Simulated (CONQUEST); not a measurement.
# A series of single points on HfO₂

System: HfO₂ (Pca2₁, 12 atoms in the cell).
Method: Kohn-Sham DFT of a periodic cell, PBE, PseudoDojo NC PBE, no spin polarisation (CONQUEST 1.3).

The 7 runs differ only in the geometry, by an even scaling of the cell at fixed fractional positions. The structure derives from a Materials Project entry.

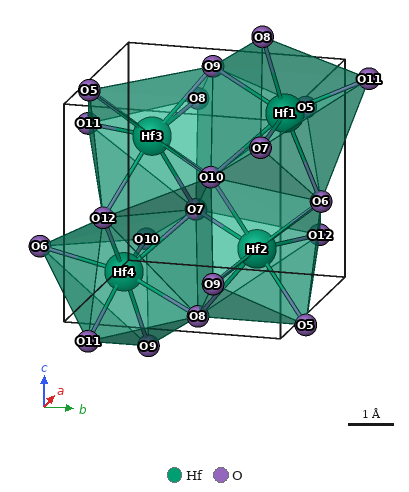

Figure 1. The structure of run 4 (polyhedral view of the cell of the calculation, set on other vectors, seen at an oblique angle; polyhedra are completed across the faces of the cell; atoms are numbered from 1 in the order of the input).

**Input of run 4**
```
IO.Title HfO2
IO.Coordinates coords.dat
IO.FractionalAtomicCoords T
IO.Iprint 2
IO.Iprint_init 1
General.NumberOfSpecies 2
General.PseudopotentialType hamann
AtomMove.TypeOfRun static
AtomMove.FullStress T
Grid.PointsAlongX 60
Grid.PointsAlongY 60
Grid.PointsAlongZ 60
DM.SolutionMethod diagon
Diag.MPMesh T
Diag.GammaCentred T
Diag.MPMeshX 6
Diag.MPMeshY 5
Diag.MPMeshZ 5
Diag.kT 0.00183747
minE.SCTolerance 1e-6
SC.MaxIters 100
IO.AtomChargeOutput T
%block ChemicalSpeciesLabel
1 178.490 Hf
2 16.000 O
%endblock
```

Command:
```bash
Conquest
```

Lattice vectors (Å) and fractional positions of run 4:
```
   5.004764    0.000000    0.000000
   0.000000    5.032685    0.000000
   0.000000    0.000000    5.219463
Hf  0.732521  0.741440  0.966994
Hf  0.732521  0.241440  0.533006
Hf  0.267479  0.741440  0.466994
Hf  0.267479  0.241440  0.033006
O   0.928645  0.879267  0.632127
O   0.928645  0.379267  0.867873
O   0.539883  0.492292  0.233949
O   0.539883  0.992292  0.266051
O   0.460117  0.992292  0.766051
O   0.460117  0.492292  0.733949
O   0.071355  0.879267  0.132127
O   0.071355  0.379267  0.367873
```

Run 6 has the same physical settings and fractional positions; its lattice vectors (Å) are:
```
   5.070623    0.000000    0.000000
   0.000000    5.098912    0.000000
   0.000000    0.000000    5.288148
```

**Results, with one run withheld**

| run | volume per atom (Å³) | free energy per atom, from the lowest run given (meV) | pressure (GPa) | gap on the mesh (eV) |
| --- | --- | --- | --- | --- |
| 1 | 10.298 | 76.07 | 27.71 | 3.81 |
| 2 | 10.517 | 43.33 | 20.26 | 3.73 |
| 3 | 10.736 | 20.40 | 13.40 | 3.65 |
| 4 | 10.955 | 6.38 | 7.33 | 3.57 |
| 5 | 11.175 | 0.00 | 2.14 | 3.49 |
| 6 | 11.394 | ? | ? | ? |
| 7 | 11.613 | 7.91 | −7.46 | 3.34 |

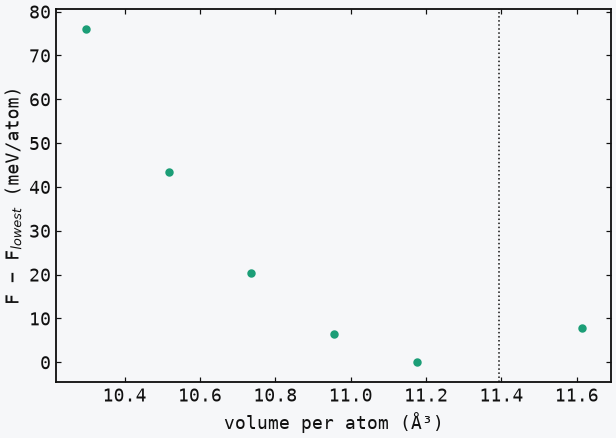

Figure 2. Free energy per atom of the runs given; the dotted line marks run 6.

Fit the runs given and predict run 6.

A cubic polynomial in V^(−2/3) (the Birch–Murnaghan form), fitted to the 6 runs given, misses them by at most 0.07 meV per atom. With x = V^(−2/3) − 0.20381 Å⁻², it reads F = 10.915 + 4828.3 x + 5.1737e+05 x² + 9.124e+05 x³ (meV per atom). At run 6 it gives 0.83 meV per atom, and the run itself gives 0.66. The slope of the fit gives a pressure −dF/dV of −2.96 GPa there, and the run prints −2.97 GPa. The fit has its minimum at 11.258 Å³ per atom, where V d²F/dV² gives 253 GPa. Cell shape and fractional positions are held, so this is the stiffness under even scaling; the relaxed bulk modulus wasn't computed. The gap on the mesh goes, without turning, from 3.81 eV in run 1 to 3.34 eV in run 7; run 6 has 3.42 eV. These are gaps of this functional on this mesh, which can miss the band edges; they aren't the measured gap.

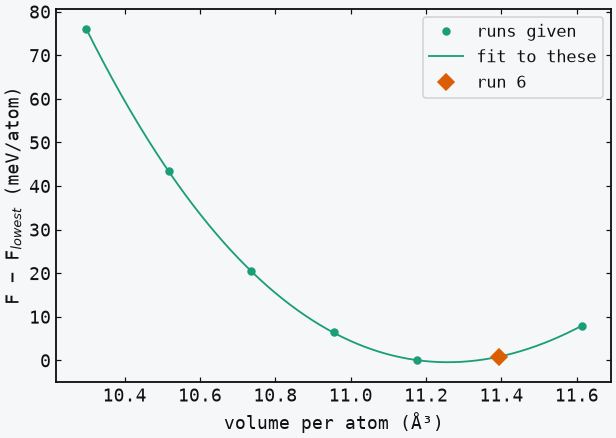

Figure 3. The fit and the withheld run.

**Some lines of the output (run 6)**
```
[...]
      Using Fermi-Dirac smearing
          DFT Total Energy                 :      -357.312114988369785 Ha
          DFT Total Energy                 :      -358.187310700222611 Ha
          DFT Total Energy                 :      -358.355091698691012 Ha
          DFT Total Energy                 :      -358.360624094022114 Ha
          DFT Total Energy                 :      -358.361733616173638 Ha
          DFT Total Energy                 :      -358.364623242750611 Ha
          DFT Total Energy                 :      -358.364627320988006 Ha
          DFT Total Energy                 :      -358.364628015127096 Ha
      |* DFT total energy        =      -358.364628015127096 Ha
    force: Average pressure:     -2.96759091 GPa
```

Notes: Points of doubt noted for this run: small atomic basis. Spin–orbit coupling is left out, which matters for Hf. With a small basis of atomic orbitals these values can differ much from converged plane-wave results.

Time and hardware: 7 timed runs behind this (PBE equation of state) needed 64 to 89 s of wall time each (median 68 s), on one thread of Intel Xeon Platinum 8488C (Sapphire Rapids). The hosts were shared, so the times are rough.
